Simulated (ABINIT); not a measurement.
Two runs on AlAs (F-43m).

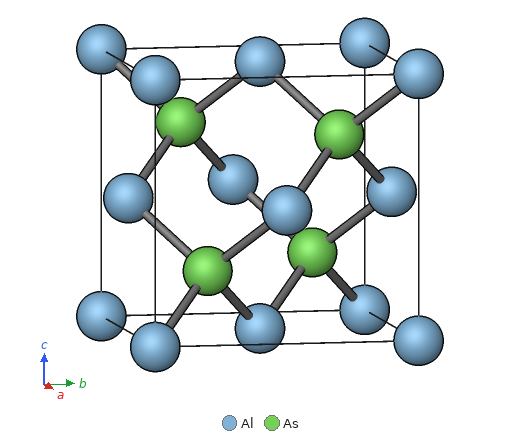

The structure (aluminium light blue, arsenic green). Bonds to atoms that aren't drawn are left out. Some periodic images of atoms are drawn too.

```
Al As
1.0
     0.00000    2.83040    2.83040
     2.83040    0.00000    2.83040
     2.83040    2.83040    0.00000
Al As
1 1
Direct
  0.00000 0.00000 0.00000
  0.25000 0.25000 0.25000
```

The cell and positions come from the Crystallography Open Database and are kept as given unless a step says otherwise.

The first (ABINIT, G0W0 on PBE, norm-conserving files, 4×4×4 mesh, 82 bands, screening to 136.1 eV, Godby-Needs plasmon pole) moved the gap on the mesh from 1.44 eV to 2.40 eV.

**Question.** What gap does the second give (ABINIT, self-consistent COHSEX on PBE, norm-conserving files, 4×4×4 mesh, 82 bands, screening to 136.1 eV, static, carried to self-consistency)?

3.38 eV, that is +0.97 eV from the first. The static self-energy lacks the factor Z, and iterating it weakens the screening, so it overshoots.

The 4×4×4 mesh is coarse for this cell, which bears on the long-range parts of exchange and screening.

The norm-conserving file of at least one element keeps a d shell over frozen s and p shells of the same row. Exchange with those shells is missing from the self-energy, an error of 0.3 to 0.9 eV in cases checked, whose sign depends on which edge lies on those atoms.

Wall times in the study that this comes from, which may hold more runs than are used here (ABINIT, PBE, AlAs, 2 atoms, cutoff 38 Ha), all on 4 MPI ranks of Arm Neoverse V1, shared host:

| run | k-mesh | bands | screening cutoff | frequencies | runs | wall time |
| --- | --- | --- | --- | --- | --- | --- |
| SCF | 6×6×6 | – | – | – | 1 | 12 s |
| states at fixed density | 4×4×4 | 90 | – | – | 1 | 23 s |
| screening | 4×4×4 | 82 | 5 Ha | plasmon pole | 1 | 17 s |
| G0W0 self-energy | 4×4×4 | 82 | 5 Ha | plasmon pole | 1 | 6.7 s |
| self-consistent COHSEX self-energy, one cycle | 4×4×4 | 82 | 5 Ha | – | 4 | 53 to 57 s each |
| screening, one cycle | 4×4×4 | 82 | 5 Ha | – | 6 | 4.6 to 15 s each |

Each time is that of one step. Some steps read the files of earlier runs, which need not all be listed here.

[Paths, hosts, dates, memory and timing lines, banners, echoed tables and standing remarks are left out of the program output.]

[Logs are printed without paths, hosts, clocks, repeated set-up lines and the standing remarks that a program may print on its own settings, such as how far it seeks lower states.]

[Runs of the session that timed out or met a known fault of the program may be left out.]

[Hosts, paths, dates, database ids (printed as entryN), source tags and the programs' standing remarks are cut or masked in the printed files.]

[G0W0 gaps are taken among the corrected bands and points alone; a level outside them can change the order at an edge.]

[Where the unnamed code stands beside ABINIT at settings called matched, ABINIT's density can come from a denser mesh and the files from another edition; pairs whose starting gaps differed by over 0.03 eV were left out, so agreement reads better than it is.]
